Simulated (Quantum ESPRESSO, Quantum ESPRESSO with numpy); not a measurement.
## MgO: electron mobility, acoustic against temperature, fitted and tested on a withheld row

System: MgO, 2 Mg and 2 O in the cell, space group P6_3/mmc. Cell as run: a = 3.492, b = 3.492, c = 4.194 Å, angles 90.0, 90.0, 120.0°, 4 atoms. From the study “MgO: polar coupling, polarons and model mobilities”.

Method: DFT PBEsol, scalar-relativistic, plane waves, PseudoDojo norm-conserving pseudopotentials (Quantum ESPRESSO 7.5). Settings shared by all rows: cutoff 84 Ry, fixed occupations. The relaxation-time mobilities include in-scattering, computed again from the inputs after a first pass without it. The continuum model cannot tell whether a carrier traps itself on a few atoms, as holes do in many halides and oxides. Two models stand side by side: the polaron model dresses the carrier and counts polar modes alone, while the relaxation-time model keeps the bare mass and adds acoustic and impurity scattering, so their mobilities need not agree. Hellwarth's formula also reads low where kT is well under the phonon energy, by about 3kT/2ħω. These are closed-form models on parabolic, isotropic bands, good for trends.

Models at n = N_ionised = 1e16 cm^-3; no intervalley or optical deformation scattering.

The table, with one value held back:

```csv
temperature (K),"electron mobility, acoustic (cm²/Vs)"
100,405000
150,220000
200,?
300,78000
400,50600
500,36200
700,21900
```

**Question.** Choose a law, fit it, and give the withheld electron mobility, acoustic (temperature = 200 K).

**Law.** Phonon-limited mobilities often follow a power of the temperature over a limited range, a straight line of ln μ against ln T. Only rows from 200 K up are used. In symbols, ln μ = c0 + c1 ln T, with electron mobility, acoustic in cm²/Vs.

**Fit.** Least squares on 4 rows: the means are 6.11525 for ln T and 10.6468 for ln μ; the sums about the means are Sxx = 0.384441 and Sxy = -0.576372. So c1 = Sxy/Sxx = -1.4992 and c0 = 10.6468 − c1 × 6.11525 = 19.815.

```csv
temperature (K),ln T,ln μ,computed,fit,computed − fit
300,5.7038,11.2645,78000,77953.1,46.9
400,5.9915,10.8317,50600,50642.3,-42.3
500,6.2146,10.4968,36200,36245.5,-45.5
700,6.5511,9.9942,21900,21885.7,14.3
```

The exponent is c1 = -1.5, so μ goes as T^-1.5 over this range. This recovers the T^(−3/2) law that the deformation-potential formula has built in.

**Prediction.** At temperature = 200 K, ln T = 5.2983, the fit gives ln μ = 11.8718, so the law predicts 143170.1 cm²/Vs. The computed value is 143000 cm²/Vs, 170.1 below the prediction (0.1 % of it). The row lies beyond the fitted rows, so this is an extrapolation.

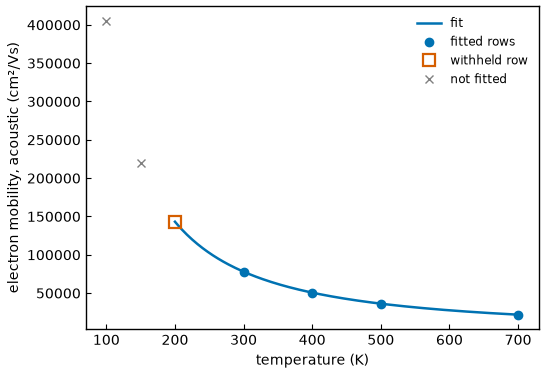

The rows, the fitted law and the withheld row.

Wall times in the study that this comes from, which may hold more runs than are used here (PBEsol, MgO, 4 atoms, cutoff 84 Ry), on shared hosts:

| program | run | k-mesh | dense mesh | hardware | runs | wall time |
| --- | --- | --- | --- | --- | --- | --- |
| Quantum ESPRESSO's pw.x | SCF | 6×6×4 | – | 4 MPI ranks of Arm Neoverse V1 | 5 | 6.4 to 7.7 s each |
| Quantum ESPRESSO's pw.x | cell relaxation | 9×9×6 | – | 4 MPI ranks of Arm Neoverse V1 | 1 | 71 s |
| Quantum ESPRESSO's pw.x | SCF | 9×9×6 | – | 4 MPI ranks of Arm Neoverse V1 | 1 | 14 s |
| Quantum ESPRESSO's pw.x | states at fixed density | 18×18×14 | 18×18×14 | 4 MPI ranks of Arm Neoverse V1 | 1 | 49 s |
| Quantum ESPRESSO's pw.x | bands at fixed density | – | – | 4 MPI ranks of Arm Neoverse V1 | 8 | 1.3 to 23 s each |
| Quantum ESPRESSO's pw.x | relaxation of atoms | 6×6×4 | – | 4 MPI ranks of Arm Neoverse V1 | 2 | 34 to 36 s each |
| Quantum ESPRESSO's ph.x | phonons by linear response | 9×9×6 | – | 4 MPI ranks of Arm Neoverse V1 | 1 | 7 min |
| Quantum ESPRESSO's dynmat.x | zone-centre modes, IR and Raman | 9×9×6 | – | 1 thread of Arm Neoverse V1 | 3 | 0.45 s each |

Each time is that of one step. Some steps read the files of earlier runs, which need not all be listed here.

[Launcher and loader lines and one remark on files are left out of these logs.]

[Logs are printed without paths, hosts, clocks, repeated set-up lines and the standing remarks that a program may print on its own settings, such as how far it seeks lower states.]

[Hosts, paths, dates, database ids (printed as entryN), source tags and the programs' standing remarks are cut or masked in the printed files.]
